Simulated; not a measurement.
# CHBGe (singlet): correlated methods under varied settings at a displaced geometry (v2)

What do other methods and options give for CHBGe (singlet) at this geometry, and how long do they take?

Program: an electronic-structure code, Gaussian basis. Level of theory: the settings change from run to run. These are calculated values, not measurements.

15 further runs of the same task are left out: 6 that didn't finish, 9 set aside as unsound or not needed. Runs told in other sessions of the task aren't counted.

### Step 1. The geometry

The geometry is a PBE0/def2-TZVP stationary point (not a proven minimum) with its atoms shifted at random (size 0.100 Å). No spin-orbit coupling is included. The filled d shell of Ge may be among the frozen orbitals whatever the setting's name suggests.

4 atoms, charge 0, spin multiplicity 1.

Atoms are counted from 1 here; the program's logs count them from 0.

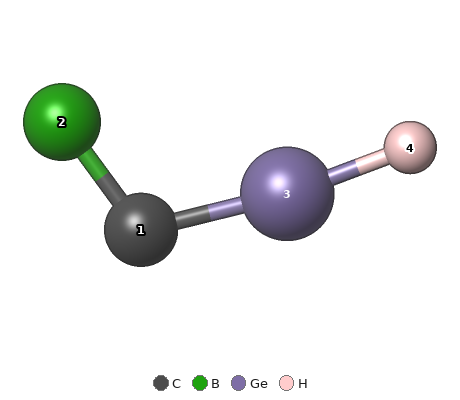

The geometry (carbon dark grey, boron green, germanium purple, hydrogen pink); atoms are numbered from 1 in the order of the file.

### Step 2. BCCD(T) on RHF/cc-pVDZ

Contents of in.yaml:

```yaml
crystal:
  periodic: [false, false, false]
  atoms:
    - {symbol: C, position_ang: [0.084984, -0.563256, 1.115921]}
    - {symbol: B, position_ang: [-0.079890, 0.537204, 2.126759]}
    - {symbol: Ge, position_ang: [-0.003270, 0.003621, -0.476149]}
    - {symbol: H, position_ang: [0.079839, 0.688907, -1.793693]}
basis:
  gaussian: {orbitals: cc-pVDZ}
magnetization: {spin_polarized: false}
correlation: {method: bccd_t, electrons: outside_noble_gas}
scf: {lower_state_search: full}
```

The run is started by

```
dft run in.yaml --threads 1 --pin off --events-out ev --progress --plain --max-ram 2393MiB
```

Log, shortened:

```text
Functional definition: HF
  name "HF"
  cite "Fock, Z. Phys. 61, 126 (1930) doi:10.1007/BF01340294"
  parent pbe
[...]
637 factors; integrals over basis functions are off by at most 1.0e-3 eV
[...]
mean field -58183.89535339 eV, -2138.2187157762 hartree, gradient 2.6e-6 eV, S^2 0.000000; 2 other end points of the search recorded, 0 dependent functions left out; unrestricted orbitals would lower it
[...]
16 core orbitals not correlated: weight in the atoms' cores, before any rotation towards them, 0.999 or more for the frozen orbitals, at most 0.001 for the correlated occupied ones
reference -58183.89535339 eV, -2138.2187157762 hartree; 6, 6 occupied and 38, 38 virtual orbitals, 637 factors
second order -7.98878399 eV of doubles, -0.00000000 eV of singles
cycle   1  -8.01178078 eV  change   -2.3e-2 eV  update   1.4e-1
[...]
cycle  17  -8.59454492 eV  change    8.3e-7 eV  update   7.7e-6
perturbative correction -0.65926596 eV, -0.0242275771 hartree
Total energy: -58193.14916426 eV, -2138.5587870535 hartree
```

Run time: 3.4 s. Hardware: 1 thread of Arm Neoverse V1, shared host.

From the report: correlation -9.2538 eV; largest double amplitude 0.08.

### Step 3. CISD/cc-pVDZ

Edit in.yaml of step 2 so:

```diff
@@ -9,4 +9,4 @@
   gaussian: {orbitals: cc-pVDZ}
-magnetization: {spin_polarized: false}
-correlation: {method: bccd_t, electrons: outside_noble_gas}
-scf: {lower_state_search: full}
+correlation: {active_space: {ras: {orbitals: [6, 0, 38], electrons: 12, max_holes: 2, max_particles: 2}, fixed_orbitals: true}}
+accuracy: high
+output: {forces: true}
```

Launched as before.

Log, shortened:

```text
Functional definition: HF
  name "HF"
  cite "Fock, Z. Phys. 61, 126 (1930) doi:10.1007/BF01340294"
  parent pbe
[...]
1276 factors; integrals over basis functions are off by at most 4.4e-9 eV
[...]
mean field -58183.89550510 eV, -2138.2187213516 hartree, gradient 1.9e-8 eV, S^2 0.000000; 2 other end points of the search recorded, 0 dependent functions left out
reference -58183.89550510 eV, -2138.2187213516 hartree; 22, 22 occupied and 38, 38 virtual orbitals, 1276 factors
state -58191.45462522 eV, -2138.4965138922 hartree
[...]
Total energy: -58191.45462522 eV, -2138.4965138922 hartree
Atom 0 at     0.084984    -0.563256     1.115921 Å, force     0.079142    -0.539488     0.149976 eV/Å
Atom 1 at    -0.079890     0.537204     2.126759 Å, force    -0.059784     0.201981     0.276283 eV/Å
Atom 2 at    -0.003270     0.003621    -0.476149 Å, force    -0.044591     0.293990     0.234636 eV/Å
Atom 3 at     0.079839     0.688907    -1.793693 Å, force     0.025233     0.043517    -0.660895 eV/Å
Dipole moment:     0.009454    -0.049412    -1.291828 e Å
```

It took 8 s on 1 thread of Arm Neoverse V1, shared host.

From the report: 73,531 determinants.

### Step 4. MP2 on RHF/cc-pVDZ

Contents of in.yaml:

```yaml
crystal:
  periodic: [false, false, false]
  atoms:
    - {symbol: C, position_ang: [0.084984, -0.563256, 1.115921]}
    - {symbol: B, position_ang: [-0.079890, 0.537204, 2.126759]}
    - {symbol: Ge, position_ang: [-0.003270, 0.003621, -0.476149]}
    - {symbol: H, position_ang: [0.079839, 0.688907, -1.793693]}
basis:
  gaussian: {orbitals: cc-pVDZ, fitting: {mean_field: def2-universal-jkfit}}
magnetization: {spin_polarized: false}
correlation: {method: mp2, electrons: outside_noble_gas}
```

Same command.

Log:

```text
Functional definition: HF
  name "HF"
  cite "Fock, Z. Phys. 61, 126 (1930) doi:10.1007/BF01340294"
  parent pbe
  exchange = exact_x
  correlation = 0
434 factors; integrals over basis functions are off by at most 3.2e-1 eV
mean field evaluation 1: about -58179.9694 eV, gradient 3.4e1 eV
mean field evaluation 2: about -58178.8013 eV, gradient 3.9e1 eV
mean field evaluation 4: about -58183.8524 eV, gradient 1.2e0 eV
mean field evaluation 8: about -58183.8931 eV, gradient 4.7e-3 eV
mean field evaluation 16: about -58174.8974 eV, gradient 2.1e1 eV
mean field -58183.89305308 eV, -2138.2186312416 hartree, gradient 1.4e-6 eV, S^2 0.000000; 2 other end points of the search recorded, 0 dependent functions left out; unrestricted orbitals would lower it
16 core orbitals not correlated: weight in the atoms' cores, before any rotation towards them, 0.999 or more for the frozen orbitals, at most 0.001 for the correlated occupied ones
reference -58183.89305308 eV, -2138.2186312416 hartree; 6, 6 occupied and 38, 38 virtual orbitals, 434 factors
second order -7.98714495 eV of doubles, -0.00000000 eV of singles
Total energy: -58191.88019803 eV, -2138.5121534046 hartree
```

It took 0.85 s on 1 thread of Arm Neoverse V1, shared host.

### Step 5. HF/cc-pVDZ

Edit in.yaml of step 4 so:

```diff
@@ -8,4 +8,5 @@
 basis:
-  gaussian: {orbitals: cc-pVDZ, fitting: {mean_field: def2-universal-jkfit}}
+  gaussian: {orbitals: cc-pVDZ}
 magnetization: {spin_polarized: false}
-correlation: {method: mp2, electrons: outside_noble_gas}
+hamiltonian: {xc: hf}
+output: {orbitals: {seedname: orbitals}}
```

Launched as before.

Log:

```text
Functional definition: HF
  name "HF"
  cite "Fock, Z. Phys. 61, 126 (1930) doi:10.1007/BF01340294"
  parent pbe
  exchange = exact_x
  correlation = 0
637 factors; integrals over basis functions are off by at most 1.0e-3 eV
mean field evaluation 1: about -58179.9106 eV, gradient 3.4e1 eV
mean field evaluation 2: about -58179.9839 eV, gradient 3.4e1 eV
mean field evaluation 4: about -58183.7452 eV, gradient 3.7e0 eV
mean field evaluation 8: about -58183.8897 eV, gradient 3.7e-1 eV
mean field evaluation 16: about -58183.8954 eV, gradient 1.8e-5 eV
mean field -58183.89535339 eV, -2138.2187157762 hartree, gradient 1.8e-5 eV, S^2 0.000000; 0 other end points of the search recorded, 0 dependent functions left out
reference -58183.89535339 eV, -2138.2187157762 hartree; 22, 22 occupied and 38, 38 virtual orbitals, 637 factors
Total energy: -58183.89535339 eV, -2138.2187157762 hartree
```

Run time: 0.82 s. Hardware: 1 thread of Arm Neoverse V1, shared host.

### Step 6. HF/def2-SVP

Edit in.yaml of step 5 so:

```diff
@@ -8,5 +8,6 @@
 basis:
-  gaussian: {orbitals: cc-pVDZ}
+  gaussian: {orbitals: def2-SVP}
 magnetization: {spin_polarized: false}
 hamiltonian: {xc: hf}
+scf: {lower_state_search: full}
 output: {orbitals: {seedname: orbitals}}
```

Same command.

Log:

```text
Functional definition: HF
  name "HF"
  cite "Fock, Z. Phys. 61, 126 (1930) doi:10.1007/BF01340294"
  parent pbe
  exchange = exact_x
  correlation = 0
657 factors; integrals over basis functions are off by at most 1.3e-3 eV
mean field evaluation 1: about -58171.7850 eV, gradient 3.5e1 eV
mean field evaluation 2: about -58171.8147 eV, gradient 3.5e1 eV
mean field evaluation 4: about -58175.8361 eV, gradient 3.8e0 eV
mean field evaluation 8: about -58175.9802 eV, gradient 3.9e-1 eV
mean field evaluation 16: about -58148.4818 eV, gradient 4.8e1 eV
mean field evaluation 32: about -58175.9802 eV, gradient 3.9e-1 eV
mean field -58175.98623565 eV, -2137.9280610604 hartree, gradient 2.3e-5 eV, S^2 0.000000; 0 other end points of the search recorded, 0 dependent functions left out
reference -58175.98623565 eV, -2137.9280610604 hartree; 22, 22 occupied and 43, 43 virtual orbitals, 657 factors
Total energy: -58175.98623565 eV, -2137.9280610604 hartree
```

Wall time 0.75 s (1 thread of Arm Neoverse V1, shared host).

### Step 7. CCSD(T)/cc-pVDZ

Edit in.yaml of step 6 so:

```diff
@@ -8,6 +8,6 @@
 basis:
-  gaussian: {orbitals: def2-SVP}
+  gaussian: {orbitals: cc-pVDZ}
 magnetization: {spin_polarized: false}
-hamiltonian: {xc: hf}
+hamiltonian: {xc: {name: PBE0}}
+correlation: {method: ccsd_t, electrons: all}
 scf: {lower_state_search: full}
-output: {orbitals: {seedname: orbitals}}
```

Same command.

Log, shortened:

```text
Functional definition: PBE0
  name "PBE0"
  cite "Adamo & Barone, J. Chem. Phys. 110, 6158 (1999) doi:10.1063/1.478522"
  cite "Perdew, Burke & Ernzerhof, Phys. Rev. Lett. 77, 3865 (1996) doi:10.1103/PhysRevLett.77.3865"
  parent pbe
[...]
637 factors; integrals over basis functions are off by at most 1.0e-3 eV
[...]
mean field -58230.78681525 eV, -2139.9419452157 hartree, gradient 2.5e-6 eV, S^2 0.000000; 0 other end points of the search recorded, 0 dependent functions left out
reference -58183.20601675 eV, -2138.1933831219 hartree; 22, 22 occupied and 38, 38 virtual orbitals, 637 factors
second order -9.97933431 eV of doubles, -0.48668531 eV of singles
cycle   1  -9.29962737 eV  change     1.2e0 eV  update   1.9e-1
[...]
cycle  12  -10.14096999 eV  change    5.2e-8 eV  update   4.0e-5
perturbative correction -0.75146320 eV, -0.0276157631 hartree
Total energy: -58194.09844993 eV, -2138.5936726584 hartree
```

Run time: 9.5 s. Hardware: 1 thread of Arm Neoverse V1, shared host.

From the report: correlation -10.8924 eV; T1 0.011; largest double amplitude 0.08. The orbitals are Kohn-Sham ones, so correlation energy and T1 don't compare with those on Hartree-Fock orbitals.

### Step 8. CISD/def2-SVPD

Edit in.yaml of step 7 so:

```diff
@@ -8,6 +8,5 @@
 basis:
-  gaussian: {orbitals: cc-pVDZ}
-magnetization: {spin_polarized: false}
-hamiltonian: {xc: {name: PBE0}}
-correlation: {method: ccsd_t, electrons: all}
-scf: {lower_state_search: full}
+  gaussian: {orbitals: def2-SVPD}
+correlation: {active_space: {ras: {orbitals: [6, 0, 64], electrons: 12, max_holes: 2, max_particles: 2}, fixed_orbitals: true}}
+accuracy: high
+scf: {lower_state_search: off}
```

The command is unchanged.

Log, shortened:

```text
Functional definition: HF
  name "HF"
  cite "Fock, Z. Phys. 61, 126 (1930) doi:10.1007/BF01340294"
  parent pbe
[...]
1663 factors; integrals over basis functions are off by at most 4.1e-9 eV
[...]
mean field -58176.09567261 eV, -2137.9320827944 hartree, gradient 2.1e-8 eV, S^2 0.000000; 0 other end points of the search recorded, 0 dependent functions left out
reference -58176.09567261 eV, -2137.9320827944 hartree; 22, 22 occupied and 64, 64 virtual orbitals, 1663 factors
state -58183.82593611 eV, -2138.2161647382 hartree
Total energy: -58183.82593611 eV, -2138.2161647382 hartree
Checks for a lower state left out: stability, starts, cluster_reference, orbital_swaps, neighbouring_geometries, increment
```

It took 12 s on 1 thread of Arm Neoverse V1, shared host; peak memory 0.35 GiB.

From the report: 208,705 determinants.

### Step 9. BCCD(T) on RHF/cc-pVDZ

Contents of in.yaml:

```yaml
crystal:
  periodic: [false, false, false]
  atoms:
    - {symbol: C, position_ang: [0.084984, -0.563256, 1.115921]}
    - {symbol: B, position_ang: [-0.079890, 0.537204, 2.126759]}
    - {symbol: Ge, position_ang: [-0.003270, 0.003621, -0.476149]}
    - {symbol: H, position_ang: [0.079839, 0.688907, -1.793693]}
basis:
  gaussian: {orbitals: cc-pVDZ}
magnetization: {spin_polarized: false}
correlation: {method: bccd_t, electrons: outside_noble_gas}
accuracy: high
output: {forces: true}
```

Launched as before.

Log, shortened:

```text
Functional definition: HF
  name "HF"
  cite "Fock, Z. Phys. 61, 126 (1930) doi:10.1007/BF01340294"
  parent pbe
[...]
1276 factors; integrals over basis functions are off by at most 4.4e-9 eV
[...]
mean field -58183.89550510 eV, -2138.2187213516 hartree, gradient 1.9e-8 eV, S^2 0.000000; 2 other end points of the search recorded, 0 dependent functions left out; unrestricted orbitals would lower it
[...]
16 core orbitals not correlated: weight in the atoms' cores, before any rotation towards them, 0.999 or more for the frozen orbitals, at most 0.001 for the correlated occupied ones
reference -58183.89550510 eV, -2138.2187213516 hartree; 6, 6 occupied and 38, 38 virtual orbitals, 1276 factors
second order -7.98881166 eV of doubles, -0.00000000 eV of singles
cycle   1  -8.01178820 eV  change   -2.3e-2 eV  update   1.4e-1
[...]
cycle  33  -8.59454574 eV  change   3.2e-11 eV  update   1.5e-9
perturbative correction -0.65927053 eV, -0.0242277452 hartree
[...]
Total energy: -58193.14932137 eV, -2138.5587928271 hartree
Atom 0 at     0.084984    -0.563256     1.115921 Å, force     0.126807    -0.967009     1.491395 eV/Å
Atom 1 at    -0.079890     0.537204     2.126759 Å, force    -0.050778     0.353965     0.449568 eV/Å
Atom 2 at    -0.003270     0.003621    -0.476149 Å, force    -0.106136     0.202535    -1.133249 eV/Å
Atom 3 at     0.079839     0.688907    -1.793693 Å, force     0.030107     0.410509    -0.807715 eV/Å
Dipole moment:     0.002321    -0.008931    -1.053663 e Å
```

It took 15 s on 1 thread of Arm Neoverse V1, shared host.

From the report: correlation -9.2538 eV; largest double amplitude 0.08.

### Step 10. HF/cc-pVDZ

Edit in.yaml of step 9 so:

```diff
@@ -10,4 +10,4 @@
 magnetization: {spin_polarized: false}
-correlation: {method: bccd_t, electrons: outside_noble_gas}
-accuracy: high
-output: {forces: true}
+hamiltonian: {xc: hf}
+scf: {lower_state_search: off}
+output: {orbitals: {seedname: orbitals}}
```

The command is unchanged.

Log:

```text
Functional definition: HF
  name "HF"
  cite "Fock, Z. Phys. 61, 126 (1930) doi:10.1007/BF01340294"
  parent pbe
  exchange = exact_x
  correlation = 0
these checks for a lower state are left out or cut short: stability, starts, cluster_reference, orbital_swaps, neighbouring_geometries, increment
637 factors; integrals over basis functions are off by at most 1.0e-3 eV
mean field evaluation 1: about -58179.9106 eV, gradient 3.4e1 eV
mean field evaluation 2: about -58179.9839 eV, gradient 3.4e1 eV
mean field evaluation 4: about -58183.7452 eV, gradient 3.7e0 eV
mean field evaluation 8: about -58183.8897 eV, gradient 3.7e-1 eV
mean field evaluation 16: about -58183.8954 eV, gradient 2.6e-6 eV
mean field -58183.89535339 eV, -2138.2187157762 hartree, gradient 2.6e-6 eV, S^2 0.000000; 0 other end points of the search recorded, 0 dependent functions left out
reference -58183.89535339 eV, -2138.2187157762 hartree; 22, 22 occupied and 38, 38 virtual orbitals, 637 factors
Total energy: -58183.89535339 eV, -2138.2187157762 hartree
Checks for a lower state left out: stability, starts, cluster_reference, orbital_swaps, neighbouring_geometries, increment
```

Run time: 0.69 s. Hardware: 1 thread of Arm Neoverse V1, shared host.

### Step 11. The runs in one table

```csv
level,correlated,functions,energy (eV),time
BCCD(T) on RHF/cc-pVDZ,outside noble gas,60,-58193.1492,3.4 s
CISD/cc-pVDZ,outside noble gas,60,-58191.4546,8 s
MP2 on RHF/cc-pVDZ,outside noble gas,60,-58191.8802,0.85 s
HF/cc-pVDZ,,60,-58183.8954,0.82 s
HF/def2-SVP,,65,-58175.9862,0.75 s
CCSD(T)/cc-pVDZ (on PBE0 orbitals),all,60,-58194.0984,9.5 s
CISD/def2-SVPD,outside noble gas,86,-58183.8259,12 s
BCCD(T) on RHF/cc-pVDZ,outside noble gas,60,-58193.1493,15 s
HF/cc-pVDZ,,60,-58183.8954,0.69 s
```

### Step 12. Results

| quantity | value |
| --- | --- |
| runs | 9 |
| quickest | HF/cc-pVDZ, 0.69 s |
| slowest | BCCD(T) on RHF/cc-pVDZ, 15 s |

**Reading.** Total energies in different bases, with other cores or another treatment of relativity can't be set against each other. «valence» and «outside noble gas» are the program's key words; the logs give how many orbitals each freezes, and for Ga to Kr the 3d shell needn't follow the word's plain sense. BCCD(T) on RHF/cc-pVDZ took 21 times as long as HF/cc-pVDZ; the jobs differ in more than the method.
